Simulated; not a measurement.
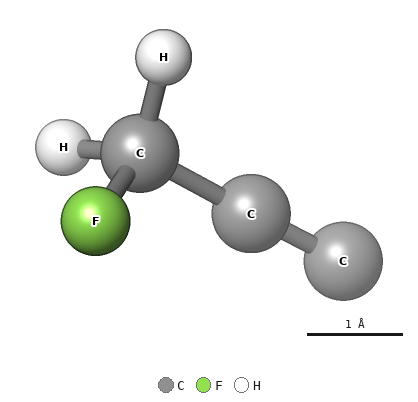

**Figure 1.** The input geometry (ball-and-stick view, seen at a tilt).

# Single-point calculation, with input and output: C3H2F

C3H2F, multiplicity 2, SMILES [C]#CCF, computed with UKS r2SCAN-D4/def2-TZVPP.

The geometry is a minimum found at another level. The geometry comes from this level: PBE0-D4/def2-TZVP.

Input file
```yaml
crystal:
  periodic: [false, false, false]
  atoms:
    - {symbol: C, position_ang: [-1.382139, -1.448364, 0.866146]}
    - {symbol: C, position_ang: [-0.621948, -0.645287, 0.393829]}
    - {symbol: C, position_ang: [0.288828, 0.351133, -0.151978]}
    - {symbol: F, position_ang: [0.945404, -0.128552, -1.262751]}
    - {symbol: H, position_ang: [1.037461, 0.624077, 0.597592]}
    - {symbol: H, position_ang: [-0.267607, 1.247003, -0.442838]}
basis:
  gaussian: {orbitals: def2-TZVPP}
magnetization: {spin_polarized: true, initial_magnetization: 1}
hamiltonian: {xc: r2scan, dispersion: d4}
```

Run on 2 threads of Arm Neoverse V2, 23 GiB of memory available, shared host.

Launch command:
```bash
dft run in.yaml --threads 2 --pin off --events-out ev --progress --plain --max-ram 4352MiB
```

Log
```
Functional definition: r2SCAN
  name "r2SCAN"
  cite "Furness, Kaplan, Ning, Perdew & Sun, J. Phys. Chem. Lett. 11, 8208 (2020) doi:10.1021/acs.jpclett.0c02405"
  cite "Furness, Kaplan, Ning, Perdew & Sun, J. Phys. Chem. Lett. 11, 9248 (2020) doi:10.1021/acs.jpclett.0c03077"
  parent r2scan
  parameter k0 = 0.174
  parameter k1 = 0.065
  parameter a1 = 4.9479
  exchange = r2scan_x(k0 = k0, k1 = k1, a1 = a1)
  correlation = r2scan_c
814 factors; their error is unknown
mean field evaluation 1: about -5848.4764 eV, gradient 3.5e1 eV
mean field evaluation 2: about -5838.8440 eV, gradient 5.2e1 eV
mean field evaluation 4: about -5854.0377 eV, gradient 4.9e0 eV
mean field evaluation 8: about -5854.1774 eV, gradient 2.2e-1 eV
mean field evaluation 16: about -5854.1638 eV, gradient 3.7e-3 eV
mean field evaluation 32: about -5854.1638 eV, gradient 2.6e-5 eV
mean field -5854.16375047 eV, -215.1365497352 hartree, gradient 2.6e-5 eV, S^2 0.799009; 5 other end points of the search recorded, 0 dependent functions left out
reference -5854.16376100 eV, -215.1365501221 hartree; 15, 14 occupied and 137, 138 virtual orbitals, 814 factors
Total energy: -5854.18310743 eV, -215.1372610903 hartree
```

Summary

| quantity | value |
| --- | --- |
| outcome | converged |
| total energy | −5854.1831 eV |
| mean-field energy | −5854.1638 eV |
| dispersion energy | −0.0193 eV |
| ⟨S²⟩ | 0.799 |
| SCF solution under orbital rotations | stable |
| wall time | 9 s (CPU time 17 s) |
| peak memory | 0.29 GiB |
